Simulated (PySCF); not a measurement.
**O, O⁺, O²⁺, O³⁺: ionisation energies in aug-cc-pVDZ-DK**

Wanted: the ionisation energy of oxygen, up a ladder of methods.

Program: PySCF 2.14.0. Level of theory: unrestricted determinants in a Gaussian basis, no spin-orbit coupling in the energies. These are calculated values, not measurements, unless marked.

### 1 What is computed

| Quantity | Value |
| --- | --- |
| Element | oxygen (Z = 8) |
| Basis | aug-cc-pVDZ-DK |
| Hamiltonian | the spin-free X2C one-electron Hamiltonian (Gaussian nucleus) |
| State 1 | O: [He] 2s2 2p4, high-spin 3P determinant |
| State 2 | O⁺: [He] 2s2 2p3, high-spin 4S determinant |
| State 3 | O²⁺: [He] 2s2 2p2, high-spin 3P determinant |
| State 4 | O³⁺: [He] 2s2 2p1, 2P determinant |
| Methods | UHF, LDA, PBE, PBE0, r2SCAN, M06, BLYP, HSE06, wB97X, ROHF, MP2 |
| Core shells frozen in the correlated runs | valence: 1s2 (for O) |

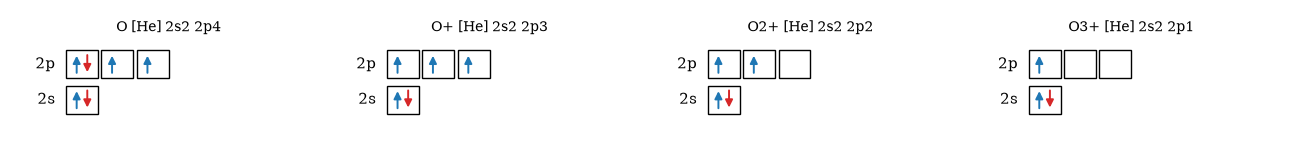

Occupation of the outer shells (arrows by Hund's rule).

One driver process ran all states and methods and kept the integrals in memory. Each run is shown as a PySCF script that sums up its settings (the driver passes frozen orbitals as a list and adds second-order terms of double hybrids); the logs are those of the runs themselves. The driver starts from symmetry-adapted Hartree-Fock orbitals, holds the occupation by maximum overlap and uses a logarithmic radial grid for functionals, so a plain start would take other cycles.

The integrals over 23 functions and the set-up took 0.03 s of CPU time.

### 2 O, method by method

Level: UHF.

input.py reads:

```python
from pyscf import gto, scf, dft, mp, cc
import basis_set_exchange as bse
mol = gto.M(atom="O 0 0 0", charge=0, spin=2, symmetry="D2h",
            basis=gto.basis.parse(bse.get_basis("aug-cc-pVDZ-DK", elements=["O"], fmt="nwchem")),
            nucmod="G")
mf = scf.UHF(mol).sfx2c1e()
mf.irrep_nelec = {'Ag': (2, 2), 'B1u': (1, 0), 'B2u': (1, 1), 'B3u': (1, 0)}
mf.kernel()
```

Output:

```text
damping factor = 0
level_shift factor = 0
DIIS = <class 'pyscf.scf.diis.CDIIS'>
diis_start_cycle = 1
diis_space = 10
diis_damp = 0
SCF conv_tol = 1e-09
SCF conv_tol_grad = None
number electrons alpha = 5  beta = 3
cycle= 1 E= -74.8484052231699  delta_E= -0.00306  |g|= 0.0214  |ddm|= 0.033
cycle= 2 E= -74.8485826184357  delta_E= -0.000177  |g|= 0.00523  |ddm|= 0.00866
cycle= 3 E= -74.8485958813522  delta_E= -1.33e-05  |g|= 0.000479  |ddm|= 0.00385
cycle= 4 E= -74.8485962328435  delta_E= -3.51e-07  |g|= 0.000204  |ddm|= 0.00131
cycle= 5 E= -74.8485962930207  delta_E= -6.02e-08  |g|= 5.19e-05  |ddm|= 0.000775
cycle= 6 E= -74.8485962954535  delta_E= -2.43e-09  |g|= 1.2e-05  |ddm|= 0.00017
cycle= 7 E= -74.8485962956029  delta_E= -1.49e-10  |g|= 1.68e-06  |ddm|= 4.2e-05
converged SCF energy = -74.8485962956029  <S^2> = 2.0083995  2S+1 = 3.0055945
```

It used 0.09 s of CPU time after the integrals (shared host).

Orbital energies by shell (radii are means over both spins):

```
shell  electrons  mean orbital energy (eV)  spread (eV)  rms radius (bohr)
 1s α          1                   -564.25            0              0.230
 1s β          1                   -562.05            0              0.230
 2s α          1                   -38.756            0               1.26
 2s β          1                   -29.493            0               1.26
 2p α          3                   -18.431        2.658               1.42
 2p β          1                   -14.140            0               1.42
```

⟨S²⟩ = 2.008, ⟨L²⟩ = 2.01.

Spin-orbit constants on these orbitals (cm⁻¹; bare nucleus, screened nucleus, mean field): 2p 231.7, 173.8, 146.5. To first order in LS coupling the lowest level has J = 2 and lies 0.00908 eV below the centre of the term.

Level: LDA.

input.py, as changed from the run before:

```diff
@@ -5,3 +5,3 @@
             nucmod="G")
-mf = scf.UHF(mol).sfx2c1e()
+mf = dft.UKS(mol, xc="LDA,VWN").sfx2c1e()
 mf.irrep_nelec = {'Ag': (2, 2), 'B1u': (1, 0), 'B2u': (1, 1), 'B3u': (1, 0)}
```

Output:

```text
damping factor = 0
level_shift factor = 0
DIIS = <class 'pyscf.scf.diis.CDIIS'>
diis_start_cycle = 1
diis_space = 10
diis_damp = 0
SCF conv_tol = 1e-09
SCF conv_tol_grad = None
number electrons alpha = 5  beta = 3
XC functionals = LDA,VWN
    P. A. M. Dirac.,  Math. Proc. Cambridge Philos. Soc. 26, 376 (1930)
    F. Bloch.,  Z. Phys. 57, 545 (1929)
    S. H. Vosko, L. Wilk, and M. Nusair.,  Can. J. Phys. 58, 1200 (1980)
cycle= 1 E= -74.5554482934524  delta_E= -0.00423  |g|= 0.0365  |ddm|= 0.175
cycle= 2 E= -74.5552804245859  delta_E= 0.000168  |g|= 0.0415  |ddm|= 0.121
cycle= 3 E= -74.556023420227  delta_E= -0.000743  |g|= 0.000295  |ddm|= 0.0656
cycle= 4 E= -74.5560234973563  delta_E= -7.71e-08  |g|= 3.63e-05  |ddm|= 0.000942
cycle= 5 E= -74.5560234985727  delta_E= -1.22e-09  |g|= 2.29e-06  |ddm|= 0.000128
cycle= 6 E= -74.556023498575  delta_E= -2.27e-12  |g|= 4.36e-08  |ddm|= 4.02e-06
converged SCF energy = -74.556023498575  <S^2> = 2.003828  2S+1 = 3.0025509
```

CPU time 0.07 s on a shared host, the integrals not counted.

Level: PBE.

input.py, as changed from the run before:

```diff
@@ -5,3 +5,3 @@
             nucmod="G")
-mf = dft.UKS(mol, xc="LDA,VWN").sfx2c1e()
+mf = dft.UKS(mol, xc="PBE").sfx2c1e()
 mf.irrep_nelec = {'Ag': (2, 2), 'B1u': (1, 0), 'B2u': (1, 1), 'B3u': (1, 0)}
```

Output:

```text
damping factor = 0
level_shift factor = 0
DIIS = <class 'pyscf.scf.diis.CDIIS'>
diis_start_cycle = 1
diis_space = 10
diis_damp = 0
SCF conv_tol = 1e-09
SCF conv_tol_grad = None
number electrons alpha = 5  beta = 3
XC functionals = PBE
    J. P. Perdew, K. Burke, and M. Ernzerhof.,  Phys. Rev. Lett. 77, 3865 (1996)
    J. P. Perdew, K. Burke, and M. Ernzerhof.,  Phys. Rev. Lett. 78, 1396 (1997)
    J. P. Perdew, K. Burke, and M. Ernzerhof.,  Phys. Rev. Lett. 77, 3865 (1996)
    J. P. Perdew, K. Burke, and M. Ernzerhof.,  Phys. Rev. Lett. 78, 1396 (1997)
cycle= 1 E= -75.0442036492352  delta_E= -0.00423  |g|= 0.0201  |ddm|= 0.157
cycle= 2 E= -75.0441816928111  delta_E= 2.2e-05  |g|= 0.0221  |ddm|= 0.0662
cycle= 3 E= -75.0443966105542  delta_E= -0.000215  |g|= 0.0006  |ddm|= 0.0354
cycle= 4 E= -75.0443969396376  delta_E= -3.29e-07  |g|= 3.76e-05  |ddm|= 0.00197
cycle= 5 E= -75.0443969408629  delta_E= -1.23e-09  |g|= 2.35e-06  |ddm|= 0.000123
cycle= 6 E= -75.0443969408661  delta_E= -3.15e-12  |g|= 5.11e-08  |ddm|= 5.98e-06
converged SCF energy = -75.0443969408661  <S^2> = 2.0029721  2S+1 = 3.0019808
```

It used 0.12 s of CPU time after the integrals (shared host).

Level: PBE0.

input.py, as changed from the run before:

```diff
@@ -5,3 +5,3 @@
             nucmod="G")
-mf = dft.UKS(mol, xc="PBE").sfx2c1e()
+mf = dft.UKS(mol, xc="PBE0").sfx2c1e()
 mf.irrep_nelec = {'Ag': (2, 2), 'B1u': (1, 0), 'B2u': (1, 1), 'B3u': (1, 0)}
```

Output:

```text
damping factor = 0
level_shift factor = 0
DIIS = <class 'pyscf.scf.diis.CDIIS'>
diis_start_cycle = 1
diis_space = 10
diis_damp = 0
SCF conv_tol = 1e-09
SCF conv_tol_grad = None
number electrons alpha = 5  beta = 3
XC functionals = PBE0
    C. Adamo and V. Barone.,  J. Chem. Phys. 110, 6158 (1999)
    M. Ernzerhof and G. E. Scuseria.,  J. Chem. Phys. 110, 5029 (1999)
cycle= 1 E= -75.0530595970669  delta_E= -0.00299  |g|= 0.0103  |ddm|= 0.102
cycle= 2 E= -75.0531189806498  delta_E= -5.94e-05  |g|= 0.00415  |ddm|= 0.023
cycle= 3 E= -75.0531268323096  delta_E= -7.85e-06  |g|= 0.00205  |ddm|= 0.01
cycle= 4 E= -75.0531291052739  delta_E= -2.27e-06  |g|= 0.000186  |ddm|= 0.00414
cycle= 5 E= -75.0531291422299  delta_E= -3.7e-08  |g|= 3.19e-06  |ddm|= 0.000692
cycle= 6 E= -75.0531291422367  delta_E= -6.76e-12  |g|= 2.06e-07  |ddm|= 6.57e-06
converged SCF energy = -75.0531291422367  <S^2> = 2.0036414  2S+1 = 3.0024266
```

It used 0.13 s of CPU time after the integrals (shared host).

Level: r2SCAN.

input.py, as changed from the run before:

```diff
@@ -5,3 +5,3 @@
             nucmod="G")
-mf = dft.UKS(mol, xc="PBE0").sfx2c1e()
+mf = dft.UKS(mol, xc="R2SCAN").sfx2c1e()
 mf.irrep_nelec = {'Ag': (2, 2), 'B1u': (1, 0), 'B2u': (1, 1), 'B3u': (1, 0)}
```

Output:

```text
damping factor = 0
level_shift factor = 0
DIIS = <class 'pyscf.scf.diis.CDIIS'>
diis_start_cycle = 1
diis_space = 10
diis_damp = 0
SCF conv_tol = 1e-09
SCF conv_tol_grad = None
number electrons alpha = 5  beta = 3
XC functionals = R2SCAN
    J. W. Furness, A. D. Kaplan, J. Ning, J. P. Perdew, and J. Sun.,  J. Phys. Chem. Lett. 11, 8208-8215 (2020)
    J. W. Furness, A. D. Kaplan, J. Ning, J. P. Perdew, and J. Sun.,  J. Phys. Chem. Lett. 11, 9248-9248 (2020)
    J. W. Furness, A. D. Kaplan, J. Ning, J. P. Perdew, and J. Sun.,  J. Phys. Chem. Lett. 11, 8208-8215 (2020)
    J. W. Furness, A. D. Kaplan, J. Ning, J. P. Perdew, and J. Sun.,  J. Phys. Chem. Lett. 11, 9248-9248 (2020)
cycle= 1 E= -75.091892032774  delta_E= -0.00329  |g|= 0.0094  |ddm|= 0.0901
cycle= 2 E= -75.0919233148195  delta_E= -3.13e-05  |g|= 0.00476  |ddm|= 0.0217
cycle= 3 E= -75.0919321244688  delta_E= -8.81e-06  |g|= 0.0019  |ddm|= 0.0106
cycle= 4 E= -75.0919337794624  delta_E= -1.65e-06  |g|= 0.000118  |ddm|= 0.0035
cycle= 5 E= -75.0919337944007  delta_E= -1.49e-08  |g|= 5.69e-06  |ddm|= 0.000445
cycle= 6 E= -75.0919337944631  delta_E= -6.24e-11  |g|= 9.66e-07  |ddm|= 2.11e-05
converged SCF energy = -75.0919337944631  <S^2> = 2.0053289  2S+1 = 3.0035505
```

It used 0.23 s of CPU time after the integrals (shared host).

Level: M06.

input.py, as changed from the run before:

```diff
@@ -5,3 +5,3 @@
             nucmod="G")
-mf = dft.UKS(mol, xc="R2SCAN").sfx2c1e()
+mf = dft.UKS(mol, xc="M06").sfx2c1e()
 mf.irrep_nelec = {'Ag': (2, 2), 'B1u': (1, 0), 'B2u': (1, 1), 'B3u': (1, 0)}
```

Output:

```text
damping factor = 0
level_shift factor = 0
DIIS = <class 'pyscf.scf.diis.CDIIS'>
diis_start_cycle = 1
diis_space = 10
diis_damp = 0
SCF conv_tol = 1e-09
SCF conv_tol_grad = None
number electrons alpha = 5  beta = 3
XC functionals = M06
    Y. Zhao and D. G. Truhlar.,  Theor. Chem. Acc. 120, 215 (2008)
    Y. Zhao and D. G. Truhlar.,  Theor. Chem. Acc. 120, 215 (2008)
cycle= 1 E= -75.0947235344128  delta_E= -0.00228  |g|= 0.00608  |ddm|= 0.111
cycle= 2 E= -75.0947427383571  delta_E= -1.92e-05  |g|= 0.00415  |ddm|= 0.0141
cycle= 3 E= -75.0947499345553  delta_E= -7.2e-06  |g|= 0.000732  |ddm|= 0.00772
cycle= 4 E= -75.0947502072173  delta_E= -2.73e-07  |g|= 5.6e-05  |ddm|= 0.0012
cycle= 5 E= -75.0947502098297  delta_E= -2.61e-09  |g|= 9.03e-06  |ddm|= 0.00013
cycle= 6 E= -75.0947502098941  delta_E= -6.43e-11  |g|= 3.11e-07  |ddm|= 2.53e-05
converged SCF energy = -75.0947502098941  <S^2> = 2.0054342  2S+1 = 3.0036206
```

It used 0.23 s of CPU time after the integrals (shared host).

Level: BLYP.

input.py, as changed from the run before:

```diff
@@ -5,3 +5,3 @@
             nucmod="G")
-mf = dft.UKS(mol, xc="M06").sfx2c1e()
+mf = dft.UKS(mol, xc="BLYP").sfx2c1e()
 mf.irrep_nelec = {'Ag': (2, 2), 'B1u': (1, 0), 'B2u': (1, 1), 'B3u': (1, 0)}
```

Output:

```text
damping factor = 0
level_shift factor = 0
DIIS = <class 'pyscf.scf.diis.CDIIS'>
diis_start_cycle = 1
diis_space = 10
diis_damp = 0
SCF conv_tol = 1e-09
SCF conv_tol_grad = None
number electrons alpha = 5  beta = 3
XC functionals = BLYP
    A. D. Becke.,  Phys. Rev. A 38, 3098 (1988)
    C. Lee, W. Yang, and R. G. Parr.,  Phys. Rev. B 37, 785 (1988)
    B. Miehlich, A. Savin, H. Stoll, and H. Preuss.,  Chem. Phys. Lett. 157, 200 (1989)
cycle= 1 E= -75.1189882697425  delta_E= -0.00467  |g|= 0.0168  |ddm|= 0.174
cycle= 2 E= -75.1189569784094  delta_E= 3.13e-05  |g|= 0.02  |ddm|= 0.0561
cycle= 3 E= -75.1191326186258  delta_E= -0.000176  |g|= 0.000482  |ddm|= 0.031
cycle= 4 E= -75.119132811538  delta_E= -1.93e-07  |g|= 9.31e-05  |ddm|= 0.00155
cycle= 5 E= -75.1191328161881  delta_E= -4.65e-09  |g|= 1.93e-06  |ddm|= 0.000176
cycle= 6 E= -75.1191328161903  delta_E= -2.22e-12  |g|= 1.24e-07  |ddm|= 4.96e-06
converged SCF energy = -75.1191328161903  <S^2> = 2.0031866  2S+1 = 3.0021236
```

It used 0.13 s of CPU time after the integrals (shared host).

Level: HSE06.

input.py, as changed from the run before:

```diff
@@ -5,3 +5,3 @@
             nucmod="G")
-mf = dft.UKS(mol, xc="BLYP").sfx2c1e()
+mf = dft.UKS(mol, xc="HSE06").sfx2c1e()
 mf.irrep_nelec = {'Ag': (2, 2), 'B1u': (1, 0), 'B2u': (1, 1), 'B3u': (1, 0)}
```

Output:

```text
damping factor = 0
level_shift factor = 0
DIIS = <class 'pyscf.scf.diis.CDIIS'>
diis_start_cycle = 1
diis_space = 10
diis_damp = 0
SCF conv_tol = 1e-09
SCF conv_tol_grad = None
number electrons alpha = 5  beta = 3
XC functionals = HSE06
    J. Heyd, G. E. Scuseria, and M. Ernzerhof.,  J. Chem. Phys. 118, 8207 (2003)
    J. Heyd, G. E. Scuseria, and M. Ernzerhof.,  J. Chem. Phys. 124, 219906 (2006)
    A. V. Krukau, O. A. Vydrov, A. F. Izmaylov, and G. E. Scuseria.,  J. Chem. Phys. 125, 224106 (2006)
cycle= 1 E= -75.0605248629056  delta_E= -0.00305  |g|= 0.00973  |ddm|= 0.105
cycle= 2 E= -75.0605763165966  delta_E= -5.15e-05  |g|= 0.0045  |ddm|= 0.0224
cycle= 3 E= -75.0605849050137  delta_E= -8.59e-06  |g|= 0.00204  |ddm|= 0.0105
cycle= 4 E= -75.0605871434915  delta_E= -2.24e-06  |g|= 0.000143  |ddm|= 0.00408
cycle= 5 E= -75.0605871644872  delta_E= -2.1e-08  |g|= 4.67e-06  |ddm|= 0.000538
cycle= 6 E= -75.0605871644973  delta_E= -1.01e-11  |g|= 1.35e-07  |ddm|= 8.76e-06
converged SCF energy = -75.0605871644973  <S^2> = 2.0035624  2S+1 = 3.002374
```

It used 0.27 s of CPU time after the integrals (shared host).

Level: wB97X.

input.py, as changed from the run before:

```diff
@@ -5,3 +5,3 @@
             nucmod="G")
-mf = dft.UKS(mol, xc="HSE06").sfx2c1e()
+mf = dft.UKS(mol, xc="WB97X").sfx2c1e()
 mf.irrep_nelec = {'Ag': (2, 2), 'B1u': (1, 0), 'B2u': (1, 1), 'B3u': (1, 0)}
```

Output:

```text
damping factor = 0
level_shift factor = 0
DIIS = <class 'pyscf.scf.diis.CDIIS'>
diis_start_cycle = 1
diis_space = 10
diis_damp = 0
SCF conv_tol = 1e-09
SCF conv_tol_grad = None
number electrons alpha = 5  beta = 3
XC functionals = WB97X
    J.-D. Chai and M. Head-Gordon.,  J. Chem. Phys. 128, 084106 (2008)
cycle= 1 E= -75.1107047567304  delta_E= -0.00242  |g|= 0.0121  |ddm|= 0.0793
cycle= 2 E= -75.1107940457122  delta_E= -8.93e-05  |g|= 0.00279  |ddm|= 0.0215
cycle= 3 E= -75.1108009066021  delta_E= -6.86e-06  |g|= 0.00139  |ddm|= 0.00619
cycle= 4 E= -75.1108019349928  delta_E= -1.03e-06  |g|= 0.000224  |ddm|= 0.0027
cycle= 5 E= -75.110802032328  delta_E= -9.73e-08  |g|= 3.34e-05  |ddm|= 0.000837
cycle= 6 E= -75.1108020336849  delta_E= -1.36e-09  |g|= 3.16e-06  |ddm|= 0.000112
cycle= 7 E= -75.1108020336971  delta_E= -1.21e-11  |g|= 4.11e-07  |ddm|= 1.01e-05
converged SCF energy = -75.1108020336971  <S^2> = 2.0048762  2S+1 = 3.003249
```

CPU time 0.17 s on a shared host, the integrals not counted.

### 3 O, continued

Level: ROHF.

Output:

```text
damping factor = 0
level_shift factor = 0
DIIS = <class 'pyscf.scf.diis.CDIIS'>
diis_start_cycle = 1
diis_space = 10
diis_damp = 0
SCF conv_tol = 1e-09
SCF conv_tol_grad = None
irrep_nelec {'Ag': (2, 2), 'B1g': (0, 0), 'B2g': (0, 0), 'B3g': (0, 0), 'B1u': (1, 0), 'B2u': (1, 1), 'B3u': (1, 0)}
HOMO (B3u) = -0.268500841170966  LUMO (Ag) = 0.186691502450566
cycle= 1 E= -74.8428179752881  delta_E= 0.00578  |g|= 0.019  |ddm|= 0.222
HOMO (B3u) = -0.269198340276032  LUMO (Ag) = 0.18916678141575
cycle= 2 E= -74.8429554997278  delta_E= -0.000138  |g|= 0.00485  |ddm|= 0.0225
HOMO (B3u) = -0.269925806246955  LUMO (Ag) = 0.189052468873567
cycle= 3 E= -74.8429650658508  delta_E= -9.57e-06  |g|= 0.00104  |ddm|= 0.00915
HOMO (B3u) = -0.268981527117362  LUMO (Ag) = 0.189179067000323
cycle= 4 E= -74.8429659037838  delta_E= -8.38e-07  |g|= 0.00044  |ddm|= 0.00239
HOMO (B3u) = -0.269153476760885  LUMO (Ag) = 0.189167438554472
cycle= 5 E= -74.8429659879152  delta_E= -8.41e-08  |g|= 6.07e-05  |ddm|= 0.000665
HOMO (B3u) = -0.26914279810372  LUMO (Ag) = 0.189169457349193
cycle= 6 E= -74.842965990102  delta_E= -2.19e-09  |g|= 1.36e-05  |ddm|= 0.00016
HOMO (B3u) = -0.269139837369941  LUMO (Ag) = 0.189170827674699
cycle= 7 E= -74.8429659902772  delta_E= -1.75e-10  |g|= 1.37e-06  |ddm|= 3.13e-05
converged SCF energy = -74.8429659902772
```

It used 0.02 s of CPU time after the integrals (shared host).

Restricted open-shell Hartree-Fock on the same occupation, started from the unrestricted density.

Level: MP2 (valence).

input.py, as its differences from that of step 2:

```diff
@@ -5,4 +5,5 @@
             nucmod="G")
-mf = dft.UKS(mol, xc="WB97X").sfx2c1e()
+mf = scf.UHF(mol).sfx2c1e()
 mf.irrep_nelec = {'Ag': (2, 2), 'B1u': (1, 0), 'B2u': (1, 1), 'B3u': (1, 0)}
 mf.kernel()
+mp.UMP2(mf, frozen=1).kernel()
```

No log was kept for this step.

With 6 electrons correlated, the MP2 correlation energy is -0.11043 hartree (-0.02803 same spin, -0.08240 opposite spin); the SCS form gives -0.10822. Largest pairs of shells: 2p-2p -0.0540, 2s-2p -0.0483, 2s-2s -0.0081.

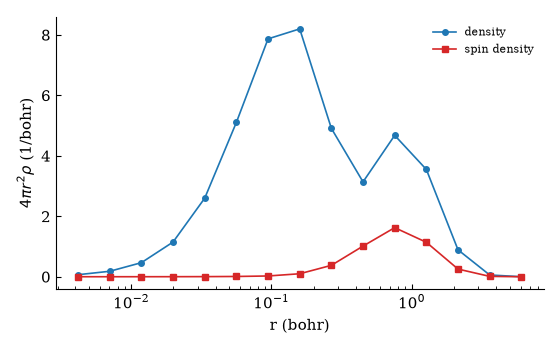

Radial density 4πr²ρ of O at UHF, at 15 stored radii joined by straight lines.

(Continued in part 2 of 4.)
